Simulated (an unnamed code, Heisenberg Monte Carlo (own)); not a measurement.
# Fe3Ge: a mean-field model with two kinds of site, by hand

Given the couplings of Fe3Ge, at what temperature do the two kinds of site order in mean field, and which carries the larger order?

Main program and level: unnamed code; PBEsol; plane-wave spin-polarised DFT, collinear, PAW, exchange couplings from one run's states; PAW set soft_1.

In doubt: couplings from runs with rigid moments are approximate, which bears on exchange couplings and what follows from them.

### Step 1. The structure

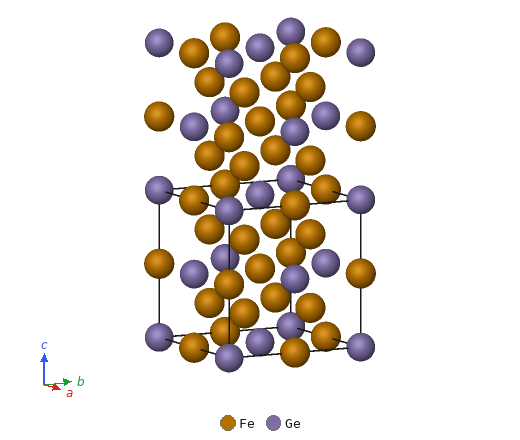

The cell as given, from a free direction (iron orange, germanium purple). 1×1×2 cells are drawn. This picture shows the conventional cell, with its axes. Some periodic images of atoms are drawn too.

As a file:

```cif
data_structure
_symmetry_space_group_name_H-M 'P 1'
_symmetry_Int_Tables_number 1
_cell_length_a 4.0667
_cell_length_b 4.0667
_cell_length_c 4.0667
_cell_angle_alpha 60.000
_cell_angle_beta 60.000
_cell_angle_gamma 60.000
_cell_volume 47.56
loop_
_atom_site_label
_atom_site_type_symbol
_atom_site_fract_x
_atom_site_fract_y
_atom_site_fract_z
_atom_site_occupancy
Fe1 Fe 0.50000 0.50000 0.50000 1
Fe2 Fe 0.25000 0.25000 0.25000 1
Fe3 Fe 0.75000 0.75000 0.75000 1
Ge4 Ge 0.00000 0.00000 0.00000 1
```

### Step 2. The couplings

input.yaml reads:

```yaml
crystal:
  lattice:
    - [0.0, 2.8755854299, 2.8755854299]
    - [2.8755854299, 0.0, 2.8755854299]
    - [2.8755854299, 2.8755854299, 0.0]
  atoms:
    - { symbol: Fe, position: [0.5, 0.5, 0.5], spin: 2.6 }
    - { symbol: Fe, position: [0.25, 0.25, 0.25], spin: 1.6 }
    - { symbol: Fe, position: [0.75, 0.75, 0.75], spin: 1.6 }
    - { symbol: Ge, position: [0.0, 0.0, 0.0] }
magnetization:
  spin_polarized: true
kpoints:
  mp_grid: { grid: [12, 12, 12] }
  band_path:
    path:
      - [0.0, 0.0, 0.0]
      - [0.5, 0.0, 0.5]
      - [0.625, 0.25, 0.625]
      - [0.375, 0.375, 0.75]
      - [0.0, 0.0, 0.0]
      - [0.5, 0.5, 0.5]
      - [0.5, 0.25, 0.75]
    npoints: 11
hamiltonian:
  xc: pbesol
  pseudopotentials: { kind: paw, paw: { folder: soft_1 }, xc_functional: pbe }
scf:
  occupations: { method: fermi_dirac, width: 0.1 }
  lower_state_search: "off"
output:
  write_bands: true
  eigenstates:
    nscf_kmesh: { grid: [12, 12, 12] }
    top_band: c62
    exchange_couplings: { magnetic: [{ species: Fe }] }
checkpoint:
  read: ground.run
```

Launch:

```
> dft run input.yaml --threads 4 --pin off --max-ram 8192MiB --backend cpu --events-out ev --progress --plain --runs-dir out
```

Numbers of over 12 decimals in the logs are rounded to 6 here.

The program printed:

```text
[...]
k-point 0 ↑: bands = [... 27 lower, 16.5998, 17.1560, 17.1560, 17.1560, 17.4126, 17.4126, 19.9649, 21.7604, ... 6 higher]
  k-point 1 ↑: bands = [... 27 lower, 16.5892, 17.0307, 17.0809, 17.0809, 17.4231, 17.4231, 19.9218, 21.6281, ... 6 higher]
  k-point 2 ↑: bands = [... 27 lower, 16.5564, 16.7578, 16.9140, 16.9140, 17.4095, 17.4095, 19.7229, 21.1375, ... 6 higher]
  k-point 71 ↓: bands = [... 27 lower, 17.3456, 18.0464, 18.7957, 18.8056, 18.8056, 18.9194, 19.5291, 19.5291, ... 6 higher]
[key lines of the parts left out:]
SCF converged after 2 iterations
Magnetization: 5.6318 μB (33.8159 up, 28.1841 down)
Free energy (F): -17600.632631 eV
Fermi energy:    17.947581 eV
```

The job ended after 11 min (4 threads of AMD EPYC 7R43, shared host; peak memory 2.4 GiB; 44 min of CPU time).

This run about the ferromagnetic state, at constrained moments, gave the couplings below, with E = −Σ J_ij e_i·e_j over ordered pairs of unit vectors. The magnetic atoms fall into two kinds: Fe(A) (Fe1) and Fe(B) (Fe2 and Fe3). For one atom of each kind the table lists the shells whose term z × |J| reaches 10 % of the larger total from either end (a cut chosen so that the result stays within 4 % of the full sum); s is +1 for parallel and −1 for opposed moments in this state.

| from | to | distance (Å) | z | s | J (meV) | z s J (meV) |
| --- | --- | --- | --- | --- | --- | --- |
| Fe(A) | Fe(B) | 2.49 | 8 | +1 | 22 | 176 |
| Fe(A) | Fe(B) | 4.77 | 24 | +1 | 0.821 | 19.7 |
| Fe(B) | Fe(A) | 2.49 | 4 | +1 | 22 | 88 |
| Fe(B) | Fe(A) | 4.77 | 12 | +1 | 0.821 | 9.85 |
| Fe(B) | Fe(B) | 2.88 | 6 | +1 | 5.52 | 33.1 |
| Fe(B) | Fe(B) | 4.07 | 12 | +1 | -3.96 | -47.5 |

### Step 3. The molecular fields

Let m_A and m_B be the thermal means along each atom's own direction. Each pair counts twice, so an atom of kind a feels h_a = 2 Σ_b M_ab m_b, with M_ab the sum of z s J from a to the atoms of kind b. For classical unit spins m_a ≈ h_a/(3 k_BT) near the transition, so order sets in where k_BT = (2/3) λ, with λ the largest eigenvalue of M.

| M (meV) | to Fe(A) | to Fe(B) |
| --- | --- | --- |
| from Fe(A) | 0 | 195.7 |
| from Fe(B) | 97.85 | -14.40 |

λ = (M_AA + M_BB)/2 + √[((M_AA − M_BB)/2)² + M_AB M_BA] = -7.200 + √[(7.200)² + 19150] = 131 meV, so T = 2 × 131.4 / (3 × 0.08617) = 1016 K. The program, with all shells, gives 1007 K.

### Step 4. Outcome

| Property | Result |
| --- | --- |
| largest eigenvalue of M | 131 meV |
| mean-field temperature by hand | 1016 K |
| mean-field temperature of the program | 1007 K |

**Reading.** The 2 × 2 matrix gives a mean-field temperature of 1016 K, 0.93 % from the program's value. The eigenvector has m_B/m_A = 0.67: just below the transition Fe(A) carries the larger order. With fluctuations the other estimates are 649 K by Tyablikov, 663 K by Monte Carlo (own code), smoothed heat-capacity peak and 738 K by its susceptibility peak.

What this leaves open: On simple test lattices, Monte Carlo cells of this size put the heat-capacity peak about 5 % under the transition. In sibling runs with other settings (the kind of rotation and strain; 7 of 7 at rigid moments) the mean-field temperature, where this order stays the lowest by its couplings, runs from 869 to 1044 K. This exercise is set only for crystals whose listed pairs give the program's mean-field value within 4 %, so that agreement is no test of the method. Temperatures are for classical spins of fixed length. Moments collapsed or turned in other starts, so a Heisenberg model is a rough guide here. The cell is a computed entry of a database, at its computed volume; whether it is the phase that this substance takes at low temperature was not checked, so the results belong to this structure alone. The program's own search for lower states was off in the run that this rests on.

[Logs and program files are shortened in this print: banners, set-up blocks, solver, clock and traceback lines can be left out without a mark of their own.]

[Logs are printed without paths, hosts, clocks, repeated set-up lines and the standing remarks that a program may print on its own settings, such as how far it seeks lower states.]

[Hosts, paths, dates, database ids (printed as entryN), source tags and the programs' standing remarks are cut or masked in the printed files.]

[Where a cell is said to come from a database of computed structures, the database is the Materials Project.]
